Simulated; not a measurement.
# Direct or indirect: WSO sheet (P3m1)

```
W S O
1.0
     3.00542    0.00000    0.00000
     1.50271    2.60277    0.00000
     0.00000    0.00000   29.46999
W S O
1 1 1
Direct
  0.33333 0.33333 0.32969
  0.00000 0.00000 0.27421
  0.00000 0.00000 0.36925
```

Method: PBE, independent particles, without spin-orbit coupling, line width 0.15 eV (Gaussian). The band structure gives a fundamental gap of 1.55 eV. The spectrum of vertical transitions near the edge:

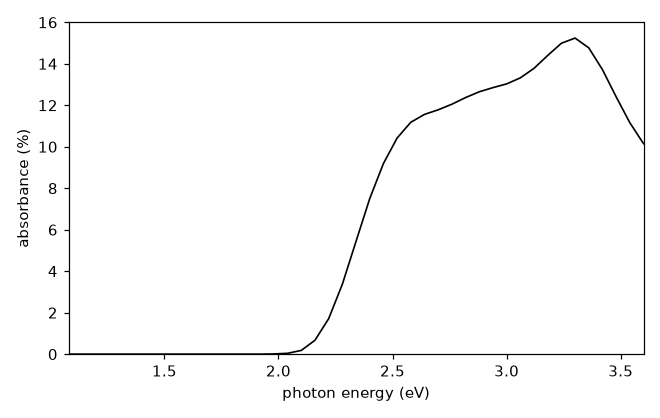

(1) Is the gap direct or indirect, and about where do vertical transitions set in?

Answers

(1) Indirect, by the band path, whose least direct gap is 2.33 eV. The curves fit this: they stay near zero above 1.55 eV and rise only from about 2.3 eV, though a forbidden direct transition would look alike. Lines are broadened by 0.15 eV, which spreads the edge, and phonons, which would give weak absorption from the fundamental gap up, are left out.

Cells made by substitution are models, which may or may not match a known phase.

Run times and hardware (PBE, WSO, 3 atoms, cutoff 420 eV), all on 4 threads of AMD EPYC 9R45 (Zen 5), shared host:

| run | k-mesh | dense mesh | wall time |
| --- | --- | --- | --- |
| cell relaxation | 11×11×1 | – | 4.9 s |
| SCF and bands | 10×10×1 | – | 1.7 s |
| SCF and optical response | 10×10×1 | 18×18×1 | 8.4 s |

[Logs are printed without paths, hosts, clocks, repeated set-up lines and the standing remarks that a program may print on its own settings, such as how far it seeks lower states.]
